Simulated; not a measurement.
# Effective band structure of ZnCu₂GeS₄

ZnCu₂GeS₄, tetragonal, space group I4̄2m (No. 121), with a = 5.269 Å and c = 10.592 Å. Its primitive cell is four times as large as that of a simpler lattice with two atoms a cell, if the elements that take turns on its sites are counted as one. The map shows how much of each wave vector k of the small cell the states hold. For this picture levels are drawn 120 meV wide (full width at half height); dark means much weight. Computed with LDA (a plane-wave cutoff of 420 eV and 8 × 8 × 8 k-points). Zero is the highest filled state on the path. Labels are those of the small cell's zone, taken as ideal.

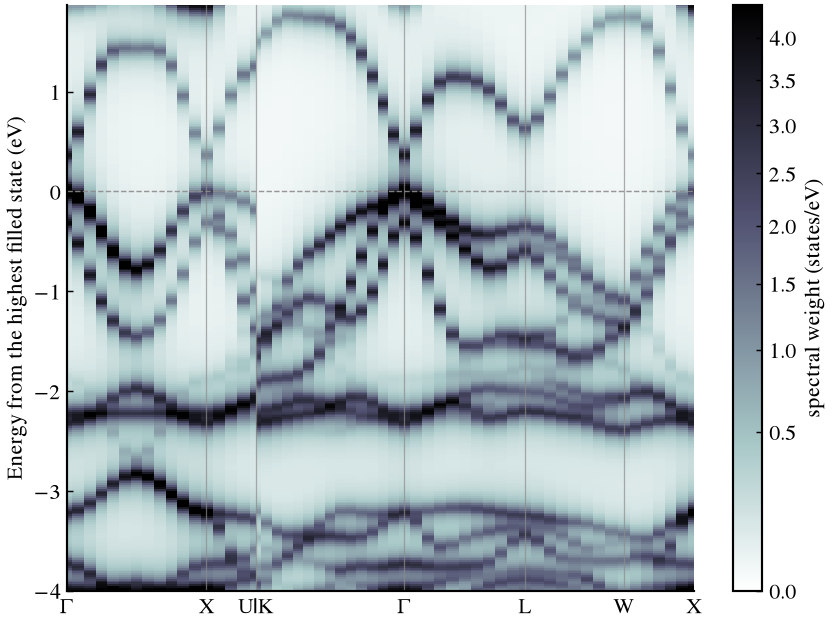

Between −4.0 eV and the highest filled state on the path, 10 % of the weight lies in levels that hold at least 0.8 of a state (levels at one energy counted together), and 68 % in levels under half. Levels that share a state thus hold most of the filled weight in this range. Deeper bands aren't counted, and may be mixed less or more. The gap on this path is 0.36 eV.

**Why are some of the bands faint?** The true cell is four times as large, so four wave vectors of the small cell fold onto one, and the order mixes their states. A state's shares over them add up to one. A state that is faint here has its weight at the others.

Gaps from this functional are too small as a rule. Spin–orbit coupling is left out. The structure is taken as given: this run doesn't tell whether it is the form that the compound takes at room conditions.

The run (SCF, states at listed k-points, bands and DOS, LDA, ZnCu2GeS4, 8 atoms, k-mesh 8×8×8, cutoff 420 eV, dense mesh 10×10×10) took 25 s on 4 threads of Intel Xeon 6975P-C (Granite Rapids), shared host.
